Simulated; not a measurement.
# K2NaCl3: a relaxation, part 2 of 3

Aim: relax the cell and atoms of K2NaCl3.

DFT PBEsol, scalar-relativistic, plane waves, PAW.

## Step 3: The relaxation

input.yaml, as its differences from that of step 2:

```diff
@@ -15,3 +15,3 @@
 kpoints:
-  mp_grid: { grid: [6, 6, 6] }
+  mp_grid: { grid: [8, 8, 8] }
 hamiltonian:
@@ -19,3 +19,3 @@
 scf:
-  occupations: { method: gaussian, width: 0.1 }
+  occupations: { method: gaussian, width: 0.02 }
 output:
@@ -24 +24,10 @@
   eigenvalues: true
+  write_density: true
+  write_potential: true
+  elf: true
+  volumetric_format: npy
+relax:
+  adjacent_minimum: "off"
+  f_tol: 0.005
+  max_steps: 80
+  cell: { stress_tol: 0.05 }
```

Launch:

```sh
> dft run input.yaml --threads 4 --pin off --max-ram 9216MiB --backend cpu --events-out ev --progress --plain --runs-dir out
```

Log:

```text
Warning: RAYON_NUM_THREADS=4 ignored (pool sized by the plan → 4); use --threads N
basis.fft_grid_basis auto: the FFT boxes are laid along the combinations [[1, -1, 0], [0, 1, 0], [1, 0, 1]] of the cell's own vectors, 6.230, 9.682 and 4.406 Å long. The dense box has 45×72×30 points. Along the cell's own vectors, as sized, it would have 72×72×72, 3.84 times as many. Of the 16 symmetry operations that the crystal satisfies within crystal.symmetry.tolerance (time reversal apart; of a slab, those that keep its plane) the dense box along the cell's own vectors carries 16, and the one as laid loses 14 of those. basis.fft_grid_basis: typed keeps the cell's own vectors: state it where this run's energies or levels are differenced outside the engine with another run's, or held beside a run that keeps those vectors. Those combinations have planes normal to reciprocal vector 3, as the cell's own vectors have. Each planar average written beside output.write_density, output.write_potential has a row for each plane of the box: 30. The volumetric files lie along those combinations, not along the cell's own vectors: a cube or XSF file states them, and fields.json those of NumPy files.
Engine: dft, x86_64-unknown-linux-gnu
Pseudopotentials: kind: paw
Pseudopotential: K, paw, valence charge 9, recommended cutoff 420 eV (normal), K.paw
Pseudopotential: Na, paw, valence charge 9, recommended cutoff 420 eV (normal), Na.paw
Pseudopotential: Cl, paw, valence charge 7, recommended cutoff 420 eV (normal), Cl.paw
Functional definition: PBEsol
  exchange = pbesol_x
  correlation = pbesol_c
Crystal: 6 atoms, lattice volume = 177.930 Å³
Basis set: ecut = 420 eV, 3519 PW (Γ), FFT grids on a1−a2, a2, a1+a3, exchange–correlation on 90×144×60 points (8 copies of the dense FFT grid, shifted against one another)
Bands: 30, of which v1, the nominal top of the filled ones, is band 24 counted from 1 (23 counted from 0)
Symmetry: 16 space group operations
Space group: I4/mmm (ITA 139), of the structure as read, at distance tolerance 5.6e-5 Å
k-points: 59 of 512
Non-local potential: K, projectors of the file, l = 0: 3, l = 1: 2, l = 2: 2
Non-local potential: Na, projectors of the file, l = 0: 3, l = 1: 2, l = 2: 1
Non-local potential: Cl, projectors of the file, l = 0: 2, l = 1: 2, l = 2: 2
PAW form: soft (Blöchl's): semilocal exchange-correlation on the pseudo side does not see the compensation charge
PAW frozen core: K, regenerated for the run's functional, and the local potential with it (the file was generated under x = pbe(κ = 0.804, μ = 0.2195149727645171), c = pbe(β = 0.06672455060314922))
PAW frozen core: Na, regenerated for the run's functional, and the local potential with it (the file was generated under x = pbe(κ = 0.804, μ = 0.2195149727645171), c = pbe(β = 0.06672455060314922))
PAW frozen core: Cl, regenerated for the run's functional, and the local potential with it (the file was generated under x = pbe(κ = 0.804, μ = 0.2195149727645171), c = pbe(β = 0.06672455060314922))
PAW one-centre angular grid: K, 110 points (default); XC on 64 Gauss nodes
PAW one-centre angular grid: Na, 110 points (default); XC on 64 Gauss nodes
PAW one-centre angular grid: Cl, 110 points (default); XC on 64 Gauss nodes
Initial density: superposition of atomic densities (neutral atoms: chi_scale 0, normalization atom), corrected by the library's trained network
Initial wavefunctions: pseudopotential atomic-orbital guess
Functional: x = pbesol(κ = 0.804, μ = 0.12345679012345678), c = pbesol(β = 0.046)
SCF iter   1: F=—  HF=-7701.571147 eV  |F-HF|=—  |Δ(HF+E_count)|=         —  Δρ=3.17e-3  dr2=2.43e-2  ethr=1.77e-3  ⟨swp⟩=10.5  Hψ=9337  notcnv=0
preconditioner: auto → Resta (q_TF=auto, 2.193 Å⁻¹)  ε∞=2.6  [insulator: Δε(μ)=4.643 eV  Ē_g=13.377 eV  σ=0.020 eV  W_gap=1.00  n_scr=34 (ndim 8)  ℏωp=16.7 eV  f_vac=0.088  D(μ)=0.00/eV (n_scr^D=0)  ε∞_Penn≈2.6]
SCF iter   2: F=—  HF=-7701.561378 eV  |F-HF|=—  |Δ(HF+E_count)|=   9.77e-3  Δρ=1.18e-3  dr2=2.95e-3  ethr=5.07e-5  ⟨swp⟩=2.5  Hψ=3211  notcnv=0  defer=79
SCF iter   3: F=—  HF=-7701.560784 eV  |F-HF|=—  |Δ(HF+E_count)|=   5.94e-4  Δρ=3.33e-4  dr2=1.64e-4  ethr=6.14e-6  ⟨swp⟩=2.6  Hψ=2713  notcnv=0  defer=79
SCF iter   4: F=—  HF=-7701.560850 eV  |F-HF|=—  |Δ(HF+E_count)|=   6.53e-5  Δρ=9.27e-5  dr2=1.86e-5  ethr=3.43e-7  ⟨swp⟩=2.2  Hψ=2710  notcnv=0  defer=79
SCF iter   5: F=—  HF=-7701.560835 eV  |F-HF|=—  |Δ(HF+E_count)|=   1.48e-5  Δρ=2.67e-5  dr2=1.39e-6  ethr=3.88e-8  ⟨swp⟩=2.0  Hψ=3098  notcnv=0  defer=79
SCF iter   6: F=—  HF=-7701.560838 eV  |F-HF|=—  |Δ(HF+E_count)|=   2.81e-6  Δρ=1.03e-5  dr2=1.97e-7  ethr=2.89e-9  ⟨swp⟩=2.0  Hψ=2753  notcnv=0  defer=79
SCF iter   7: F=-7701.560838 eV  HF=-7701.560838 eV  |F-HF|=1.00e-8  |Δ(HF+E_count)|=   9.84e-9  Δρ=2.50e-6  dr2=1.04e-8  ethr=2.08e-10  ⟨swp⟩=13.7  Hψ=11484  notcnv=0
SCF 1 converged in 7 iterations: F = -7701.560838 eV  dr2 = 1.04e-8
relax step   1: F+E_penalty+E_count = -7701.56083757 eV  Δ(F+E_penalty+E_count) = +0.000e0 eV  max|allowed force component| = 3.768e-2 eV/Å  Δτ_max = 0.0000 Å  P = -1.059 GPa  Ω = 177.930 Å³  (7 SCF iters, dr2 threshold 1.00e-7 eV, accepted)
Crystal: 6 atoms, lattice volume = 171.994 Å³
Basis set: ecut = 420 eV, 3327 PW (Γ), FFT grids on a1−a2, a2, a1+a3, exchange–correlation on 90×144×60 points (8 copies of the dense FFT grid, shifted against one another)
Initial density: handed on by an earlier stage of this run
Initial wavefunctions: those handed on with the density
iter 1 solved again at ethr=9.93e-6 eV; its pass at ethr=3.10e-3 eV (dr2=4.76e-3 eV) is discarded
SCF iter   1: F=—  HF=-7701.592963 eV  |F-HF|=—  |Δ(HF+E_count)|=         —  Δρ=1.26e-3  dr2=4.98e-3  ethr=9.93e-6  ⟨swp⟩=2.3  Hψ=10012  notcnv=0
preconditioner: auto → Resta (q_TF=auto, 2.206 Å⁻¹)  ε∞=2.6  [insulator: Δε(μ)=4.757 eV  Ē_g=13.486 eV  σ=0.020 eV  W_gap=1.00  n_scr=34 (ndim 8)  ℏωp=17.0 eV  f_vac=0.065  D(μ)=0.00/eV (n_scr^D=0)  ε∞_Penn≈2.6]
SCF iter   2: F=—  HF=-7701.591171 eV  |F-HF|=—  |Δ(HF+E_count)|=   1.79e-3  Δρ=5.42e-4  dr2=8.63e-4  ethr=9.93e-6  ⟨swp⟩=3.0  Hψ=3363  notcnv=0
SCF iter   3: F=—  HF=-7701.590859 eV  |F-HF|=—  |Δ(HF+E_count)|=   3.13e-4  Δρ=2.07e-4  dr2=1.09e-4  ethr=1.80e-6  ⟨swp⟩=2.6  Hψ=2881  notcnv=0
SCF iter   4: F=—  HF=-7701.590827 eV  |F-HF|=—  |Δ(HF+E_count)|=   3.20e-5  Δρ=3.57e-5  dr2=2.74e-6  ethr=2.28e-7  ⟨swp⟩=2.7  Hψ=2962  notcnv=0
SCF iter   5: F=-7701.590830 eV  HF=-7701.590829 eV  |F-HF|=2.51e-7  |Δ(HF+E_count)|=   2.82e-6  Δρ=9.21e-6  dr2=1.87e-7  ethr=1.25e-9  ⟨swp⟩=11.1  Hψ=12932  notcnv=0
SCF 2 converged in 5 iterations: F = -7701.590830 eV  dr2 = 1.87e-7
  Residual-converged pass: ⟨swp⟩=1.0  Hψ=2006  notcnv=0  max |occ|·‖R‖ = 6.8e-9 eV (tolerance 1.0e-8 eV)  dr2=1.87e-7  dr2_onsite=1.37e-8  max |Δocc| = 0.0e0
relax step   2: F+E_penalty+E_count = -7701.59082959 eV  Δ(F+E_penalty+E_count) = -2.999e-2 eV  max|allowed force component| = 1.625e-2 eV/Å  Δτ_max = 0.0154 Å  P = -0.496 GPa  Ω = 171.994 Å³  energy of the carried Pulay correction = +3.658e-5 eV  (5 SCF iters, dr2 threshold 6.00e-7 eV, accepted)
Crystal: 6 atoms, lattice volume = 166.309 Å³
Basis set: ecut = 420 eV, 3223 PW (Γ), FFT grids on a1−a2, a2, a1+a3, exchange–correlation on 90×144×60 points (8 copies of the dense FFT grid, shifted against one another)
iter 1 solved again at ethr=3.14e-5 eV; its pass at ethr=3.10e-3 eV (dr2=1.51e-2 eV) is discarded
SCF iter   1: F=—  HF=-7701.603238 eV  |F-HF|=—  |Δ(HF+E_count)|=         —  Δρ=1.92e-3  dr2=1.55e-2  ethr=3.14e-5  ⟨swp⟩=1.6  Hψ=10159  notcnv=0
preconditioner: auto → Resta (q_TF=auto, 2.218 Å⁻¹)  ε∞=2.6  [insulator: Δε(μ)=4.834 eV  Ē_g=13.563 eV  σ=0.020 eV  W_gap=1.00  n_scr=34 (ndim 8)  ℏωp=17.3 eV  f_vac=0.056  D(μ)=0.00/eV (n_scr^D=0)  ε∞_Penn≈2.6]
SCF iter   2: F=—  HF=-7701.598521 eV  |F-HF|=—  |Δ(HF+E_count)|=   4.72e-3  Δρ=6.23e-4  dr2=1.40e-3  ethr=3.14e-5  ⟨swp⟩=2.7  Hψ=3118  notcnv=0
SCF iter   3: F=—  HF=-7701.598087 eV  |F-HF|=—  |Δ(HF+E_count)|=   4.34e-4  Δρ=2.75e-4  dr2=1.59e-4  ethr=2.93e-6  ⟨swp⟩=2.2  Hψ=2647  notcnv=0
SCF iter   4: F=—  HF=-7701.598046 eV  |F-HF|=—  |Δ(HF+E_count)|=   4.14e-5  Δρ=4.79e-5  dr2=3.65e-6  ethr=3.32e-7  ⟨swp⟩=2.8  Hψ=3192  notcnv=0
SCF iter   5: F=-7701.598049 eV  HF=-7701.598049 eV  |F-HF|=2.03e-7  |Δ(HF+E_count)|=   3.50e-6  Δρ=1.63e-5  dr2=4.66e-7  ethr=1.25e-9  ⟨swp⟩=11.5  Hψ=15042  notcnv=0
SCF 3 converged in 5 iterations: F = -7701.598049 eV  dr2 = 4.66e-7
relax step   3: F+E_penalty+E_count = -7701.59804923 eV  Δ(F+E_penalty+E_count) = -7.220e-3 eV  max|allowed force component| = 3.154e-2 eV/Å  Δτ_max = 0.0247 Å  P = +0.106 GPa  Ω = 166.309 Å³  energy of the carried Pulay correction = +7.279e-5 eV  (5 SCF iters, dr2 threshold 6.00e-7 eV, accepted)
Crystal: 6 atoms, lattice volume = 167.320 Å³
Basis set: ecut = 420 eV, 3231 PW (Γ), FFT grids on a1−a2, a2, a1+a3, exchange–correlation on 90×144×60 points (8 copies of the dense FFT grid, shifted against one another)
iter 1 solved again at ethr=6.58e-6 eV; its pass at ethr=3.10e-3 eV (dr2=3.16e-3 eV) is discarded
SCF iter   1: F=—  HF=-7701.599901 eV  |F-HF|=—  |Δ(HF+E_count)|=         —  Δρ=9.41e-4  dr2=3.52e-3  ethr=6.58e-6  ⟨swp⟩=2.3  Hψ=8869  notcnv=0
preconditioner: auto → Resta (q_TF=auto, 2.216 Å⁻¹)  ε∞=2.6  [insulator: Δε(μ)=4.899 eV  Ē_g=13.562 eV  σ=0.020 eV  W_gap=1.00  n_scr=34 (ndim 8)  ℏωp=17.2 eV  f_vac=0.063  D(μ)=0.00/eV (n_scr^D=0)  ε∞_Penn≈2.6]
SCF iter   2: F=—  HF=-7701.598853 eV  |F-HF|=—  |Δ(HF+E_count)|=   1.05e-3  Δρ=2.57e-4  dr2=2.45e-4  ethr=6.58e-6  ⟨swp⟩=2.1  Hψ=2697  notcnv=0
SCF iter   3: F=—  HF=-7701.598780 eV  |F-HF|=—  |Δ(HF+E_count)|=   7.33e-5  Δρ=1.03e-4  dr2=1.65e-5  ethr=5.11e-7  ⟨swp⟩=2.0  Hψ=2508  notcnv=0
SCF iter   4: F=—  HF=-7701.598753 eV  |F-HF|=—  |Δ(HF+E_count)|=   2.61e-5  Δρ=1.44e-5  dr2=3.31e-7  ethr=3.44e-8  ⟨swp⟩=2.3  Hψ=3057  notcnv=0
SCF iter   5: F=-7701.598754 eV  HF=-7701.598754 eV  |F-HF|=5.13e-9  |Δ(HF+E_count)|=   1.60e-7  Δρ=5.12e-6  dr2=4.01e-8  ethr=1.30e-10  ⟨swp⟩=10.3  Hψ=12377  notcnv=0
SCF 4 converged in 5 iterations: F = -7701.598754 eV  dr2 = 4.01e-8
relax step   4: F+E_penalty+E_count = -7701.59875352 eV  Δ(F+E_penalty+E_count) = -7.043e-4 eV  max|allowed force component| = 8.031e-3 eV/Å  Δτ_max = 0.0153 Å  P = +0.006 GPa  Ω = 167.320 Å³  energy of the carried Pulay correction = +6.626e-5 eV  (5 SCF iters, dr2 threshold 6.22e-8 eV, accepted)
iter 1 solved again at ethr=1.46e-7 eV; its pass at ethr=3.10e-3 eV (dr2=7.00e-5 eV) is discarded
SCF iter   1: F=—  HF=-7701.598829 eV  |F-HF|=—  |Δ(HF+E_count)|=         —  Δρ=1.45e-4  dr2=7.77e-5  ethr=1.46e-7  ⟨swp⟩=2.5  Hψ=8862  notcnv=0
preconditioner: auto → Resta (q_TF=auto, 2.216 Å⁻¹)  ε∞=2.6  [insulator: Δε(μ)=4.885 eV  Ē_g=13.558 eV  σ=0.020 eV  W_gap=1.00  n_scr=34 (ndim 8)  ℏωp=17.2 eV  f_vac=0.063  D(μ)=0.00/eV (n_scr^D=0)  ε∞_Penn≈2.6]
SCF iter   2: F=—  HF=-7701.598766 eV  |F-HF|=—  |Δ(HF+E_count)|=   6.33e-5  Δρ=4.31e-5  dr2=6.25e-6  ethr=1.46e-7  ⟨swp⟩=2.0  Hψ=2437  notcnv=0
SCF iter   3: F=—  HF=-7701.598766 eV  |F-HF|=—  |Δ(HF+E_count)|=   3.78e-9  Δρ=1.61e-5  dr2=3.82e-7  ethr=1.30e-8  ⟨swp⟩=2.1  Hψ=2391  notcnv=0
SCF iter   4: F=—  HF=-7701.598778 eV  |F-HF|=—  |Δ(HF+E_count)|=   1.25e-5  Δρ=1.82e-6  dr2=6.92e-9  ethr=7.95e-10  ⟨swp⟩=2.6  Hψ=2988  notcnv=0
SCF iter   5: F=-7701.598778 eV  HF=-7701.598778 eV  |F-HF|=2.38e-10  |Δ(HF+E_count)|=   3.57e-9  Δρ=6.07e-7  dr2=4.76e-10  ethr=8.40e-12  ⟨swp⟩=6.7  Hψ=9270  notcnv=0
SCF 5 converged in 5 iterations: F = -7701.598778 eV  dr2 = 4.76e-10
relax step   5: F+E_penalty+E_count = -7701.59877829 eV  Δ(F+E_penalty+E_count) = -2.477e-5 eV  max|allowed force component| = 9.256e-4 eV/Å  Δτ_max = 0.0028 Å  P = +0.001 GPa  Ω = 167.320 Å³  energy of the carried Pulay correction = +6.626e-5 eV  (5 SCF iters, dr2 threshold 4.03e-9 eV, accepted)
Basis set: ecut = 420 eV, 3231 PW (Γ), FFT grids on a1−a2, a2, a1+a3, exchange–correlation on 90×128×60 points (8 copies of the dense FFT grid, shifted against one another)
Initial wavefunctions: pseudopotential atomic-orbital guess (no wavefunctions were taken with the density)
iter 1 solved again at ethr=7.42e-7 eV; its pass at ethr=3.10e-3 eV (dr2=3.56e-4 eV) is discarded
SCF iter   1: F=—  HF=-7701.598738 eV  |F-HF|=—  |Δ(HF+E_count)|=         —  Δρ=1.35e-5  dr2=4.83e-8  ethr=7.42e-7  ⟨swp⟩=3.0  Hψ=13412  notcnv=0
eigensolver tolerance schedule: the retry pair's looser diagonalisation over-reported the residual by 7376.56 of it (diagonalisation noise at an unbounded share of the residual, at the tolerance the schedule requests for it); recorded, not acted on — ethr = c·dr2/N_el stays at c = 1.0e-1
preconditioner: auto → Resta (q_TF=auto, 2.216 Å⁻¹)  ε∞=2.6  [insulator: Δε(μ)=4.886 eV  Ē_g=13.559 eV  σ=0.020 eV  W_gap=1.00  n_scr=34 (ndim 8)  ℏωp=17.2 eV  f_vac=0.063  D(μ)=0.00/eV (n_scr^D=0)  ε∞_Penn≈2.6]
SCF iter   2: F=—  HF=-7701.598705 eV  |F-HF|=—  |Δ(HF+E_count)|=   3.39e-5  Δρ=6.78e-6  dr2=1.35e-8  ethr=1.01e-10  ⟨swp⟩=3.4  Hψ=4282  notcnv=0
SCF iter   3: F=—  HF=-7701.598705 eV  |F-HF|=—  |Δ(HF+E_count)|=   1.97e-8  Δρ=2.91e-6  dr2=2.31e-9  ethr=2.81e-11  ⟨swp⟩=2.0  Hψ=2617  notcnv=0
SCF iter   4: F=—  HF=-7701.598705 eV  |F-HF|=—  |Δ(HF+E_count)|=   6.14e-9  Δρ=4.83e-7  dr2=1.11e-10  ethr=4.81e-12  ⟨swp⟩=2.1  Hψ=2889  notcnv=0
SCF iter   5: F=-7701.598705 eV  HF=-7701.598705 eV  |F-HF|=5.46e-12  |Δ(HF+E_count)|=  1.73e-10  Δρ=7.29e-8  dr2=9.90e-12  ethr=1.00e-12  ⟨swp⟩=5.7  Hψ=7777  notcnv=0
SCF 6 converged in 5 iterations: F = -7701.598705 eV  dr2 = 9.90e-12
relax step   6: F+E_penalty+E_count = -7701.59870458 eV  Δ(F+E_penalty+E_count) = +7.372e-5 eV  max|allowed force component| = 9.191e-4 eV/Å  Δτ_max = 0.0000 Å  P = +0.002 GPa  Ω = 167.320 Å³  stress off target by 4.92e-3 GPa  SCF on the basis re-selected at this cell (its energy is not comparable with the rows above)  (5 SCF iters)
basis re-selected at this cell: Δ(F+E_penalty+E_count) = +7.372e-5 eV, ΔP = +0.001 GPa vs the last step (what re-selecting the basis moved, of the pressure what is left beyond the Pulay correction that the steps carried, after the strain that the cell walked since its last selection, with what the two solves' SCF thresholds leave and, on support functions, any second-order correction that the steps lacked; it is no measure of the basis error at this ecutwfc). The dense FFT grid was sized anew with the basis: this SCF ran on 45×64×30 points, the steps before it on 45×72×30, so part of this shift can come from that change (see relax.cell in the input reference). This SCF's stress stands 4.92e-3 GPa from its target on what of the cell is left free (relax.cell.stress_tol is 5.00e-2 GPa) and its largest allowed force component is 9.19e-4 eV/Å (relax.f_tol is 5.00e-3 eV/Å): within both
SCF converged after 5 iterations
Free energy (F): -7701.598705 eV
Harris-Foulkes:  -7701.598705 eV  (|F-HF|=5.46e-12)
Internal energy: -7701.598705 eV  (E = F + TS)
E sigma→0 (E₀):  -7701.598705 eV
Fermi energy:    3.407025 eV
--- Per-component energies (eV) ---
  E_band       = -494.459671
  E_kinetic    = 1113.660247
  E_local      = -3217.555065  (includes V_loc(G=0)·N_el)
  E_nonlocal   = 229.591161
  E_hartree    = 1106.596326
  E_xc         = -624.998198
  E_vxc        = -743.360647  (∫ρ·V_xc dr)
  E_paw        = -3702.697217  (= ΣΔE_a)
  E_vpaw       = -89.988286  (= ΣTr[D̂ρ^β])
  E_aug_tail   = 0.000253  (compensation charges beyond the density's cutoff)
  E_ewald      = -2606.701972
  E_core_change = 0.505760  (= ΣΔE_core)
  E_smearing   = -0.000000  (= −TS)
  E_closure    = 0.000000  (closes the sum)
  Σ components = -7701.598705   (vs F -7701.598705, Δ=0.00e0)
--- Forces (eV/Å), atoms counted from 1 ---
  atom   1  K      0.00000000     0.00000000    -0.00027003
  atom   2  K      0.00000000     0.00000000     0.00027003
  atom   3  Na     0.00000000    -0.00000000    -0.00000000
  atom   4  Cl     0.00000000     0.00000000     0.00091913
  atom   5  Cl     0.00000000    -0.00000000    -0.00091913
  atom   6  Cl     0.00000000    -0.00000000    -0.00000000
  max |Σ_I F_I| component: 4.34e-19 eV/Å
--- Stress (GPa, compression-positive) ---
        0.000384       0.000000      -0.000000
        0.000000       0.000384      -0.000000
        0.000000       0.000000       0.004915
  P = ⅓ Tr σ = 0.0019 GPa (0.019 kbar)
--- Band table (eV; the first three rows and the last of 59) ---
  k-point 0: bands = ["-47.9628", "-25.9442", "-25.9325", "-20.0394", "-20.0394", "-20.0372", "-11.3324", "-11.2888", "-11.1710", "-9.5415", "-9.5415", "-9.5011", "-9.5011", "-9.4821", "-9.4673", "-0.0372", "-0.0015", "0.6278", "0.6278", "0.7016", "0.7016", "0.9584", "0.9638", "0.9638", "5.8502", "7.5561", "8.0939", "8.1607", "8.5752", "9.6098"]
  k-point 1: bands = ["-47.9627", "-25.9415", "-25.9315", "-20.0402", "-20.0399", "-20.0371", "-11.3721", "-11.3396", "-11.1603", "-9.5589", "-9.5151", "-9.5127", "-9.4673", "-9.4277", "-9.4154", "-0.0720", "-0.0318", "0.5136", "0.5156", "0.5222", "0.6175", "0.7668", "0.9064", "0.9245", "6.3694", "7.9842", "8.3811", "8.5808", "8.9109", "9.1705"]
  k-point 2: bands = ["-47.9627", "-25.9352", "-25.9293", "-20.0418", "-20.0412", "-20.0369", "-11.3990", "-11.3774", "-11.1247", "-9.6013", "-9.5490", "-9.5188", "-9.4458", "-9.3674", "-9.3595", "-0.1105", "-0.0451", "0.1274", "0.2917", "0.3996", "0.4502", "0.7034", "0.7874", "0.8314", "7.4452", "8.2709", "8.6406", "9.2177", "9.2652", "9.4958"]
  k-point 58: bands = ["-47.9628", "-25.9440", "-25.9327", "-20.0394", "-20.0394", "-20.0372", "-11.3666", "-11.3132", "-11.0942", "-9.6112", "-9.5419", "-9.5419", "-9.5007", "-9.5007", "-9.3583", "-0.0168", "0.2834", "0.5724", "0.5983", "0.5983", "0.7751", "0.7751", "0.9165", "0.9165", "6.5594", "6.9347", "7.4310", "8.4649", "9.1493", "9.9403"]
--- Relaxed structure (5 steps of the walk, 5 accepted, 1 SCFs on fresh bases) ---
  F+E_penalty+E_count = -7701.59870458 eV   max|allowed force component| = 9.191e-4 eV/Å   (the final SCF, on the basis selected at the relaxed cell)
  cell:  # Å, volume = 167.3200 Å³
    - [-2.153660298375468, 2.153660298375468, 9.018482153621965]
    - [2.153660298375468, -2.153660298375468, 9.018482153621965]
    - [2.153660298375468, 2.153660298375468, -9.018482153621965]
  atoms:
    - { symbol: K, position: [0.33403383903178013, 0.33403383903178013, 1.1568565161298087e-33] }
    - { symbol: K, position: [0.6659661609682199, 0.6659661609682199, 1.6680973773313216e-33] }
    - { symbol: Na, position: [1.3797861511007534e-20, 1.379786151100599e-20, -1.6399961618891146e-33] }
    - { symbol: Cl, position: [0.8412678259099132, 0.8412678259099132, 6.176793419427866e-34] }
    - { symbol: Cl, position: [0.15873217409008675, 0.15873217409008675, 3.3159457905699643e-34] }
    - { symbol: Cl, position: [0.5, 0.5, -4.9590447463157854e-34] }
```

Wall time 20 s (4 threads of Intel Xeon 6975P-C (Granite Rapids), shared host); peak memory 0.71 GiB.

Step by step:

```csv
step,E - E(step 1) (eV/cell),largest force component (eV/Å),pressure (GPa),volume (Å³)
1,0.0000,0.0377,-1.06,177.93
2,-0.0300,0.0162,-0.50,171.99
3,-0.0372,0.0315,0.11,166.31
4,-0.0379,0.0080,0.01,167.32
5,-0.0379,0.0009,0.00,167.32
6,-0.0379,0.0009,0.00,167.32
```

Step 1 is the start. Step 6 repeats the geometry before it on a plane-wave basis chosen anew for that cell, so its energy need not be comparable with the rows above.

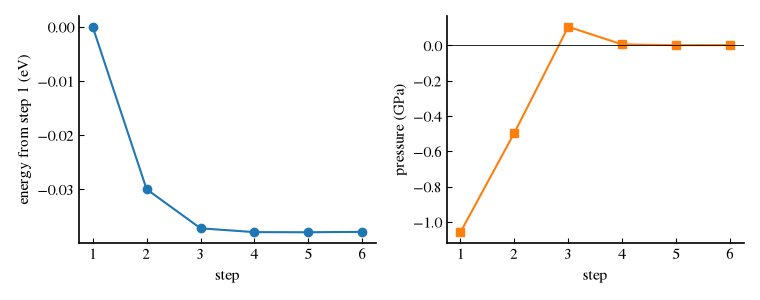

Energy and pressure along the relaxation.

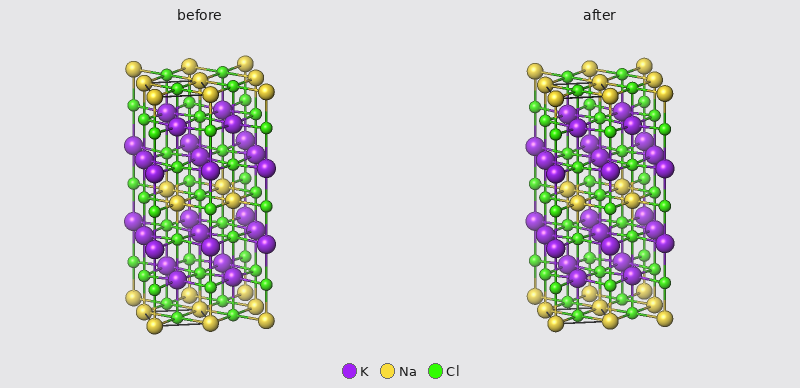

Before and after, at one scale.

Lengths and angles in the start's conventional setting:

|  | before | after | change |
| --- | --- | --- | --- |
| a (Å) | 4.406 | 4.307 | -2.2 % |
| b (Å) | 4.406 | 4.307 | -2.2 % |
| c (Å) | 18.335 | 18.037 | -1.6 % |
| volume (Å³/atom) | 29.66 | 27.89 | -6.0 % |
| shortest distance (Å) | 2.895 | 2.863 | -1.1 % |
| space group (0.01 Å) | I4/mmm | I4/mmm | same |

The run keeps the 16 symmetry operations of the start, so it could not have lowered the symmetry.

Axes a, b and c in the maps are those of this run's conventional cell (a, b, c = 4.307, 4.307, 18.037 Å).

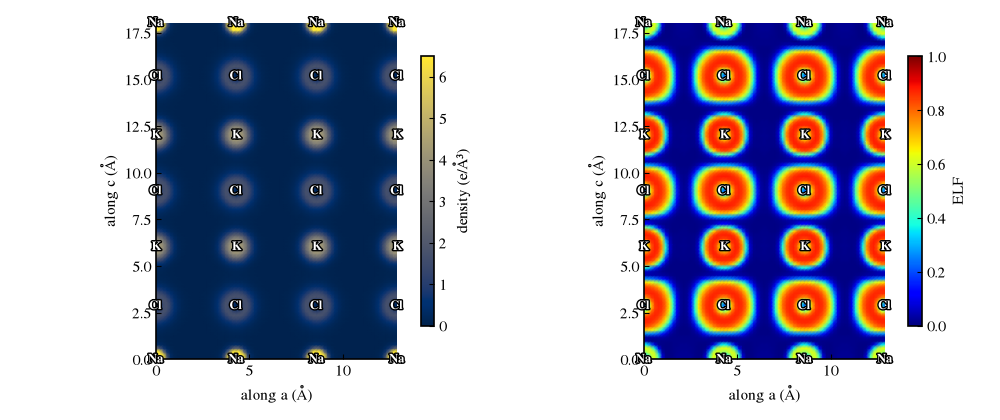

Density (left) and ELF (right) in a lattice plane of the grid's cell (edges 4.31 and 18.04 Å, at 0.000 of the third edge), which holds K and Na and Cl. Only atoms in the plane are labelled; the density scale stops at 6.49 e/Å³. Both are smooth fields of the valence electrons: close to the nuclei they are not physical.

Outside the cores ELF peaks at 0.88 in the shell around Cl, 0.8 Å from Cl.

(Part 2 of 3 ends here.)
